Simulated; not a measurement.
**Run report: Ti5C, geometry relaxation (part 1 of 2)**

- system: Ti5C (slab, 6 atoms in the cell)
- method: DFT LDA, scalar-relativistic, plane waves, PAW, PAW set soft_1, no spin polarisation

The structure derives from an entry of the Crystallography Open Database. The input holds or restrains some coordinates. Forces given for the steps count only the free coordinates. Figures and captions count atoms from 1; the log counts them from 0 in places.

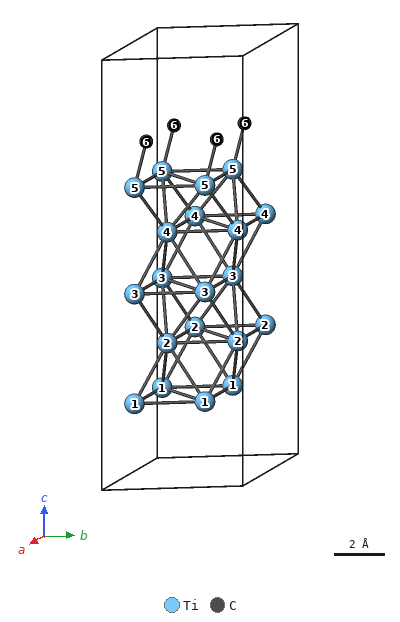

The structure as given in the input (ball-and-stick view of the 2 × 2 repeat of the cell, with the vacuum cut short, seen slightly off an axis; atoms are numbered from 1 in the order of the input). An atom can appear more than once, as a periodic image.

Input
```yaml
crystal:
  lattice:
    - [2.8641158414, 0.0, 0.0]
    - [-1.4320579207, 2.480397078, 0.0]
    - [0.0, 0.0, 24.491254491]
  atoms:
    - { symbol: Ti, position: [0.6666666667, 0.3333333333, 0.163323606] }
    - { symbol: Ti, position: [0.3333333333, 0.6666666667, 0.2559153301] }
    - { symbol: Ti, position: [0.6666666667, 0.3333333333, 0.34951502] }
    - { symbol: Ti, position: [0.3333333333, 0.6666666667, 0.444390718] }
    - { symbol: Ti, position: [0.6666666667, 0.3333333333, 0.5304446326] }
    - { symbol: C, position: [0.6666666667, 0.5, 0.6081527584] }
basis:
  ecutwfc: 420
kpoints:
  mp_grid: { grid: [9, 9, 1] }
hamiltonian:
  xc: lda
  pseudopotentials: { kind: paw, paw: { folder: soft_1 } }
scf:
  occupations: { method: gaussian, width: 0.1 }
output:
  forces: true
  eigenvalues: true
  write_density: true
  write_potential: true
  elf: true
  volumetric_format: npy
relax:
  adjacent_minimum: "off"
  f_tol: 0.025
  max_steps: 16
  constraints: [{ sites: [0, 1, 2, 3, 4] }, { sites: [5], fix: xy }]
efield:
  axis: 3
  dipole_correction: true
  ramp_width: 0.04
```

Run as:
```bash
dft run input.yaml --threads 1 --pin off --max-ram 3072MiB --backend cpu --events-out ev --progress --plain --runs-dir out
```

Log
```
Warning: [file] the record states the generating functional pbe (its physics header spells it `PBE`), which answers neither for hamiltonian.xc's functional nor for the lda family's — results may be inconsistent (PPs are generated against a specific XC)
Warning: [file] the record states the generating functional pbe (its physics header spells it `PBE`), which answers neither for hamiltonian.xc's functional nor for the lda family's — results may be inconsistent (PPs are generated against a specific XC)
Engine: dft, x86_64-unknown-linux-gnu
Pseudopotentials: kind: paw
Pseudopotential: Ti, paw, valence charge 12, recommended cutoff 420 eV (normal), [file]
Pseudopotential: C, paw, valence charge 4, recommended cutoff 420 eV (normal), [file]
Functional definition: SPW92
  exchange = slater_x
  correlation = pw_c
Crystal: 6 atoms, lattice volume = 173.989 Å³
Basis set: ecut = 420 eV, 3417 PW (Γ)
Bands: 39, of which v1, the nominal top of the filled ones, is band 32 counted from 1 (31 counted from 0)
Symmetry: 1 space group operations
Space group: P1 (ITA 1), of the structure as read, at distance tolerance 5.6e-5 Å
k-points: 41 of 81 (time reversal used)
Non-local potential: Ti, projectors of the file, l = 0: 3, l = 1: 2, l = 2: 3, l = 3: 1
Non-local potential: C, projectors of the file, l = 0: 2, l = 1: 2, l = 2: 1
PAW form: soft (Blöchl's): semilocal exchange-correlation on the pseudo side does not see the compensation charge
PAW frozen core: Ti, regenerated for the run's functional, and the local potential with it (the file was generated under x = pbe(κ = 0.804, μ = 0.2195149727645171), c = pbe(β = 0.06672455060314922))
PAW frozen core: C, regenerated for the run's functional, and the local potential with it (the file was generated under x = pbe(κ = 0.804, μ = 0.2195149727645171), c = pbe(β = 0.06672455060314922))
PAW one-centre angular grid: Ti, 590 points (default); XC on 64 Gauss nodes
PAW one-centre angular grid: C, 110 points (default); XC on 64 Gauss nodes
Initial density: superposition of atomic densities (neutral atoms: chi_scale 0, normalization atom)
Initial wavefunctions: pseudopotential atomic-orbital guess
Functional: x = slater, c = lda
SCF iter   1: F=—  HF=-12492.029740 eV  |F-HF|=—  |Δ(HF+E_count)|=         —  Δρ=6.26e-2  dr2=1.04e2  ethr=3.10e-3  p=-0.000 e·Å  D=-1.89e-6 V/Å  ΔV_dip=0.00 eV  dr2_dipole=9.61e0  V_vac-E_F(+/−)=9.01/9.01 eV  ⟨swp⟩=9.7  Hψ=8393  notcnv=0
efield: sawtooth ramp at fractional position 0.8657 (placed from the atoms, in the widest stretch of the axis that holds none; the zero of the levels goes with the place), width 0.0400; the density the first Hamiltonian is built on has a dipole p = -0.000 e·Å; the dipole correction subtracts the counter field D = -1.89e-6 V/Å, which shifts the + side's vacuum level by +0.00 eV against the − side's; the planar-averaged density in the ramp window peaks in size at 3.1e-6 e/Å³
preconditioner: auto → LDOS  [metal: Δε(μ)=0.029 eV  Ē_g=3.227 eV  σ=0.100 eV  W_gap=0.16  n_scr=18 (ndim 8)  ℏωp=13.8 eV  f_vac=0.412  D(μ)=7.62/eV (n_scr^D=74)  β→1.0]
SCF iter   2: F=—  HF=-12502.228037 eV  |F-HF|=—  |Δ(HF+E_count)|=    1.02e1  Δρ=1.31e-1  dr2=8.96e2  ethr=3.10e-3  p=-0.485 e·Å  D=-5.05e-1 V/Å  ΔV_dip=12.37 eV  dr2_dipole=8.07e2  V_vac-E_F(+/−)=8.49/-3.87 eV  ⟨swp⟩=14.7  Hψ=13262  notcnv=0  defer=45  recentre
SCF iter   3: F=—  HF=-12489.621379 eV  |F-HF|=—  |Δ(HF+E_count)|=    1.26e1  Δρ=4.32e-2  dr2=5.79e1  ethr=3.10e-3  p=-0.052 e·Å  D=-5.45e-2 V/Å  ΔV_dip=1.34 eV  dr2_dipole=1.04e1  V_vac-E_F(+/−)=8.76/7.47 eV  ⟨swp⟩=12.2  Hψ=9730  notcnv=0  defer=35
SCF iter   4: F=—  HF=-12488.619792 eV  |F-HF|=—  |Δ(HF+E_count)|=    1.00e0  Δρ=1.71e-2  dr2=5.09e0  ethr=3.10e-3  p=0.158 e·Å  D=1.64e-1 V/Å  ΔV_dip=-4.03 eV  dr2_dipole=1.79e0  V_vac-E_F(+/−)=8.10/12.04 eV  ⟨swp⟩=7.1  Hψ=3818  notcnv=0  defer=35
SCF iter   5: F=—  HF=-12488.344331 eV  |F-HF|=—  |Δ(HF+E_count)|=   2.75e-1  Δρ=1.44e-2  dr2=6.61e0  ethr=3.10e-3  p=0.005 e·Å  D=5.55e-3 V/Å  ΔV_dip=-0.14 eV  dr2_dipole=4.38e0  V_vac-E_F(+/−)=7.92/8.02 eV  ⟨swp⟩=2.3  Hψ=2242  notcnv=0  defer=26
SCF iter   6: F=—  HF=-12488.243358 eV  |F-HF|=—  |Δ(HF+E_count)|=   1.01e-1  Δρ=7.26e-3  dr2=3.52e-1  ethr=3.10e-3  p=-0.140 e·Å  D=-1.45e-1 V/Å  ΔV_dip=3.56 eV  dr2_dipole=1.80e-1  V_vac-E_F(+/−)=7.88/4.37 eV  ⟨swp⟩=2.2  Hψ=2105  notcnv=0  defer=27
SCF iter   7: F=—  HF=-12488.390578 eV  |F-HF|=—  |Δ(HF+E_count)|=   1.47e-1  Δρ=6.44e-3  dr2=9.67e-1  ethr=5.50e-4  p=-0.300 e·Å  D=-3.12e-1 V/Å  ΔV_dip=7.65 eV  dr2_dipole=6.20e-2  V_vac-E_F(+/−)=7.36/-0.20 eV  ⟨swp⟩=4.3  Hψ=2871  notcnv=0  defer=32
SCF iter   8: F=—  HF=-12488.260791 eV  |F-HF|=—  |Δ(HF+E_count)|=   1.30e-1  Δρ=2.74e-3  dr2=1.54e-1  ethr=5.50e-4  p=-0.197 e·Å  D=-2.05e-1 V/Å  ΔV_dip=5.03 eV  dr2_dipole=5.30e-3  V_vac-E_F(+/−)=7.36/2.38 eV  ⟨swp⟩=2.2  Hψ=2000  notcnv=0  defer=29
SCF iter   9: F=—  HF=-12488.230306 eV  |F-HF|=—  |Δ(HF+E_count)|=   3.05e-2  Δρ=6.52e-4  dr2=1.45e-3  ethr=2.40e-4  p=-0.118 e·Å  D=-1.23e-1 V/Å  ΔV_dip=3.01 eV  dr2_dipole=2.13e-4  V_vac-E_F(+/−)=7.36/4.35 eV  ⟨swp⟩=2.1  Hψ=1812  notcnv=0  defer=27
SCF iter  10: F=—  HF=-12488.230126 eV  |F-HF|=—  |Δ(HF+E_count)|=   1.80e-4  Δρ=3.06e-4  dr2=7.24e-4  ethr=2.26e-6  p=-0.106 e·Å  D=-1.11e-1 V/Å  ΔV_dip=2.71 eV  dr2_dipole=3.13e-4  V_vac-E_F(+/−)=7.33/4.62 eV  ⟨swp⟩=3.3  Hψ=2391  notcnv=0  defer=28
SCF iter  11: F=—  HF=-12488.230271 eV  |F-HF|=—  |Δ(HF+E_count)|=   1.45e-4  Δρ=1.28e-4  dr2=9.59e-5  ethr=1.13e-6  p=-0.103 e·Å  D=-1.07e-1 V/Å  ΔV_dip=2.63 eV  dr2_dipole=5.91e-5  V_vac-E_F(+/−)=7.32/4.69 eV  ⟨swp⟩=2.5  Hψ=2531  notcnv=0  defer=28
SCF iter  12: F=-12488.230261 eV  HF=-12488.230273 eV  |F-HF|=1.19e-5  |Δ(HF+E_count)|=   1.37e-6  Δρ=4.37e-5  dr2=1.06e-5  ethr=2.44e-8  p=-0.103 e·Å  D=-1.07e-1 V/Å  ΔV_dip=2.63 eV  dr2_dipole=4.83e-6  V_vac-E_F(+/−)=7.32/4.69 eV  ⟨swp⟩=27.8  Hψ=20736  notcnv=0
SCF 1 converged in 12 iterations: F = -12488.230261 eV  dr2 = 1.06e-5
  Residual-converged pass: ⟨swp⟩=1.0  Hψ=1766  notcnv=0  max |occ|·‖R‖ = 7.1e-9 eV (tolerance 1.0e-8 eV)  dr2=1.06e-5  dr2_onsite=1.65e-7  max |Δocc| = 3.0e-10
  greatest PAW one-centre occupation: 0.998 electrons in one spin orbital (limit 2), on the Ti atom at site 0 (counted from 0), in its partial waves of l = 0
relax step   1: F+E_penalty+E_count = -12488.23026067 eV  Δ(F+E_penalty+E_count) = +0.000e0 eV  max|allowed force component| = 7.082e-1 eV/Å  Δτ_max = 0.0000 Å  (12 SCF iters, dr2 threshold 1.56e-5 eV, accepted)
Initial density: handed on by an earlier stage of this run
Initial wavefunctions: those handed on with the density
iter 1 solved again at ethr=7.02e-4 eV; its pass at ethr=3.10e-3 eV (dr2=4.49e-1 eV) is discarded
SCF iter   1: F=—  HF=-12488.251908 eV  |F-HF|=—  |Δ(HF+E_count)|=         —  Δρ=3.75e-3  dr2=4.57e-1  ethr=7.02e-4  p=-0.103 e·Å  D=-1.07e-1 V/Å  ΔV_dip=2.63 eV  dr2_dipole=3.42e-1  V_vac-E_F(+/−)=7.33/4.70 eV  ⟨swp⟩=1.0  Hψ=4190  notcnv=0  defer=15
efield: sawtooth ramp at fractional position 0.8657 (handed on by an earlier solve), width 0.0400; the density the first Hamiltonian is built on has a dipole p = -0.103 e·Å; the dipole correction subtracts the counter field D = -1.07e-1 V/Å, which shifts the + side's vacuum level by +2.63 eV against the − side's; the planar-averaged density in the ramp window peaks in size at 1.1e-5 e/Å³
preconditioner: auto → LDOS  [metal: Δε(μ)=0.016 eV  Ē_g=2.910 eV  σ=0.100 eV  W_gap=0.09  n_scr=18 (ndim 8)  ℏωp=13.8 eV  f_vac=0.419  D(μ)=9.18/eV (n_scr^D=102)  β→1.0]
SCF iter   2: F=—  HF=-12488.247694 eV  |F-HF|=—  |Δ(HF+E_count)|=   4.21e-3  Δρ=6.63e-4  dr2=3.36e-3  ethr=7.02e-4  p=-0.104 e·Å  D=-1.08e-1 V/Å  ΔV_dip=2.64 eV  dr2_dipole=7.68e-4  V_vac-E_F(+/−)=7.33/4.69 eV  ⟨swp⟩=1.0  Hψ=1566  notcnv=0  defer=15
SCF iter   3: F=—  HF=-12488.247927 eV  |F-HF|=—  |Δ(HF+E_count)|=   2.34e-4  Δρ=5.96e-4  dr2=2.55e-3  ethr=5.26e-6  p=-0.103 e·Å  D=-1.07e-1 V/Å  ΔV_dip=2.63 eV  dr2_dipole=5.58e-4  V_vac-E_F(+/−)=7.32/4.69 eV  ⟨swp⟩=2.9  Hψ=2549  notcnv=0  defer=16
SCF iter   4: F=—  HF=-12488.247648 eV  |F-HF|=—  |Δ(HF+E_count)|=   2.79e-4  Δρ=1.28e-4  dr2=7.75e-5  ethr=3.99e-6  p=-0.103 e·Å  D=-1.07e-1 V/Å  ΔV_dip=2.63 eV  dr2_dipole=6.10e-8  V_vac-E_F(+/−)=7.32/4.69 eV  ⟨swp⟩=2.0  Hψ=2171  notcnv=0  defer=17
SCF iter   5: F=-12488.247642 eV  HF=-12488.247655 eV  |F-HF|=1.26e-5  |Δ(HF+E_count)|=   6.59e-6  Δρ=5.77e-5  dr2=1.57e-5  ethr=4.90e-8  p=-0.103 e·Å  D=-1.07e-1 V/Å  ΔV_dip=2.62 eV  dr2_dipole=3.21e-7  V_vac-E_F(+/−)=7.31/4.69 eV  ⟨swp⟩=20.0  Hψ=18005  notcnv=0
SCF 2 converged in 5 iterations: F = -12488.247642 eV  dr2 = 1.57e-5
relax step   2: F+E_penalty+E_count = -12488.24764197 eV  Δ(F+E_penalty+E_count) = -1.738e-2 eV  max|allowed force component| = 3.924e-1 eV/Å  Δτ_max = 0.0315 Å  (5 SCF iters, dr2 threshold 3.13e-5 eV, accepted)
iter 1 solved again at ethr=1.02e-3 eV; its pass at ethr=3.10e-3 eV (dr2=6.50e-1 eV) is discarded
SCF iter   1: F=—  HF=-12488.260722 eV  |F-HF|=—  |Δ(HF+E_count)|=         —  Δρ=4.53e-3  dr2=6.65e-1  ethr=1.02e-3  p=-0.103 e·Å  D=-1.07e-1 V/Å  ΔV_dip=2.62 eV  dr2_dipole=4.90e-1  V_vac-E_F(+/−)=7.33/4.71 eV  ⟨swp⟩=1.0  Hψ=4208  notcnv=0  defer=23
efield: sawtooth ramp at fractional position 0.8657 (handed on by an earlier solve), width 0.0400; the density the first Hamiltonian is built on has a dipole p = -0.103 e·Å; the dipole correction subtracts the counter field D = -1.07e-1 V/Å, which shifts the + side's vacuum level by +2.62 eV against the − side's; the planar-averaged density in the ramp window peaks in size at 8.7e-6 e/Å³
preconditioner: auto → LDOS  [metal: Δε(μ)=0.008 eV  Ē_g=2.913 eV  σ=0.100 eV  W_gap=0.04  n_scr=18 (ndim 8)  ℏωp=13.8 eV  f_vac=0.420  D(μ)=9.11/eV (n_scr^D=100)  β→1.0]
SCF iter   2: F=—  HF=-12488.254522 eV  |F-HF|=—  |Δ(HF+E_count)|=   6.20e-3  Δρ=8.53e-4  dr2=5.59e-3  ethr=1.02e-3  p=-0.103 e·Å  D=-1.07e-1 V/Å  ΔV_dip=2.63 eV  dr2_dipole=9.96e-4  V_vac-E_F(+/−)=7.32/4.69 eV  ⟨swp⟩=1.0  Hψ=1566  notcnv=0  defer=23
SCF iter   3: F=—  HF=-12488.254843 eV  |F-HF|=—  |Δ(HF+E_count)|=   3.21e-4  Δρ=7.70e-4  dr2=4.10e-3  ethr=8.73e-6  p=-0.103 e·Å  D=-1.07e-1 V/Å  ΔV_dip=2.62 eV  dr2_dipole=8.23e-4  V_vac-E_F(+/−)=7.31/4.69 eV  ⟨swp⟩=2.8  Hψ=2409  notcnv=0  defer=24
SCF iter   4: F=—  HF=-12488.254378 eV  |F-HF|=—  |Δ(HF+E_count)|=   4.64e-4  Δρ=1.65e-4  dr2=1.47e-4  ethr=6.41e-6  p=-0.103 e·Å  D=-1.07e-1 V/Å  ΔV_dip=2.61 eV  dr2_dipole=3.94e-7  V_vac-E_F(+/−)=7.30/4.69 eV  ⟨swp⟩=2.0  Hψ=2189  notcnv=0  defer=25
SCF iter   5: F=—  HF=-12488.254380 eV  |F-HF|=—  |Δ(HF+E_count)|=   1.90e-6  Δρ=7.00e-5  dr2=2.25e-5  ethr=2.29e-7  p=-0.102 e·Å  D=-1.06e-1 V/Å  ΔV_dip=2.60 eV  dr2_dipole=1.39e-8  V_vac-E_F(+/−)=7.29/4.69 eV  ⟨swp⟩=3.0  Hψ=2588  notcnv=0  defer=25
iter 6 did not close the SCF: its close was put off until two iterations running show no level that it waits for move by more than its bar (scf_convergence_deferred on its scf_iter line)
SCF iter   6: F=-12488.254376 eV  HF=-12488.254379 eV  |F-HF|=3.23e-6  |Δ(HF+E_count)|=   1.32e-6  Δρ=2.94e-5  dr2=3.89e-6  ethr=1.50e-8  p=-0.102 e·Å  D=-1.06e-1 V/Å  ΔV_dip=2.59 eV  dr2_dipole=1.36e-7  V_vac-E_F(+/−)=7.28/4.69 eV  ⟨swp⟩=18.9  Hψ=16862  notcnv=0
SCF iter   7: F=-12488.254378 eV  HF=-12488.254379 eV  |F-HF|=5.40e-7  |Δ(HF+E_count)|=   2.19e-7  Δρ=1.23e-5  dr2=5.46e-7  ethr=6.08e-9  p=-0.102 e·Å  D=-1.06e-1 V/Å  ΔV_dip=2.59 eV  dr2_dipole=2.50e-7  V_vac-E_F(+/−)=7.28/4.69 eV  ⟨swp⟩=10.6  Hψ=12821  notcnv=0
SCF 3 converged in 7 iterations: F = -12488.254378 eV  dr2 = 5.46e-7
relax step   3: F+E_penalty+E_count = -12488.25437816 eV  Δ(F+E_penalty+E_count) = -6.736e-3 eV  max|allowed force component| = 3.572e-2 eV/Å  Δτ_max = 0.0368 Å  (7 SCF iters, dr2 threshold 9.63e-6 eV, accepted)
SCF iter   1: F=—  HF=-12488.254463 eV  |F-HF|=—  |Δ(HF+E_count)|=         —  Δρ=3.43e-4  dr2=3.87e-3  ethr=5.92e-5  p=-0.102 e·Å  D=-1.06e-1 V/Å  ΔV_dip=2.59 eV  dr2_dipole=2.85e-3  V_vac-E_F(+/−)=7.28/4.69 eV  ⟨swp⟩=1.0  Hψ=2255  notcnv=0
efield: sawtooth ramp at fractional position 0.8657 (handed on by an earlier solve), width 0.0400; the density the first Hamiltonian is built on has a dipole p = -0.102 e·Å; the dipole correction subtracts the counter field D = -1.06e-1 V/Å, which shifts the + side's vacuum level by +2.59 eV against the − side's; the planar-averaged density in the ramp window peaks in size at 8.7e-6 e/Å³
preconditioner: auto → LDOS  [metal: Δε(μ)=0.005 eV  Ē_g=2.903 eV  σ=0.100 eV  W_gap=0.03  n_scr=18 (ndim 8)  ℏωp=13.8 eV  f_vac=0.421  D(μ)=9.48/eV (n_scr^D=114)  β→1.0]
SCF iter   2: F=—  HF=-12488.254421 eV  |F-HF|=—  |Δ(HF+E_count)|=   4.15e-5  Δρ=5.72e-5  dr2=2.81e-5  ethr=6.05e-6  p=-0.102 e·Å  D=-1.06e-1 V/Å  ΔV_dip=2.59 eV  dr2_dipole=4.72e-6  V_vac-E_F(+/−)=7.28/4.69 eV  ⟨swp⟩=1.0  Hψ=1927  notcnv=0
SCF iter   3: F=—  HF=-12488.254432 eV  |F-HF|=—  |Δ(HF+E_count)|=   1.08e-5  Δρ=5.13e-5  dr2=1.70e-5  ethr=4.40e-8  p=-0.102 e·Å  D=-1.06e-1 V/Å  ΔV_dip=2.59 eV  dr2_dipole=2.91e-6  V_vac-E_F(+/−)=7.28/4.69 eV  ⟨swp⟩=2.5  Hψ=2227  notcnv=0
SCF iter   4: F=—  HF=-12488.254430 eV  |F-HF|=—  |Δ(HF+E_count)|=   1.89e-6  Δρ=1.21e-5  dr2=8.38e-7  ethr=2.66e-8  p=-0.102 e·Å  D=-1.06e-1 V/Å  ΔV_dip=2.59 eV  dr2_dipole=2.13e-8  V_vac-E_F(+/−)=7.28/4.69 eV  ⟨swp⟩=2.0  Hψ=2186  notcnv=0
SCF iter   5: F=-12488.254430 eV  HF=-12488.254430 eV  |F-HF|=7.89e-9  |Δ(HF+E_count)|=   3.17e-7  Δρ=4.06e-6  dr2=6.15e-8  ethr=1.56e-10  p=-0.102 e·Å  D=-1.06e-1 V/Å  ΔV_dip=2.59 eV  dr2_dipole=3.28e-12  V_vac-E_F(+/−)=7.28/4.69 eV  ⟨swp⟩=14.7  Hψ=13010  notcnv=0
SCF 4 converged in 5 iterations: F = -12488.254430 eV  dr2 = 6.15e-8
relax step   4: F+E_penalty+E_count = -12488.25443045 eV  Δ(F+E_penalty+E_count) = -5.230e-5 eV  max|allowed force component| = 1.632e-3 eV/Å  Δτ_max = 0.0028 Å  (5 SCF iters, accepted)
```

Run time: the LDA relaxation behind this (6 atoms in its input) needed 56 s of wall time on one thread of AMD EPYC 9R45 (Zen 5), with a peak memory of 0.56 GiB. The host was shared with other jobs. The program was a development build.
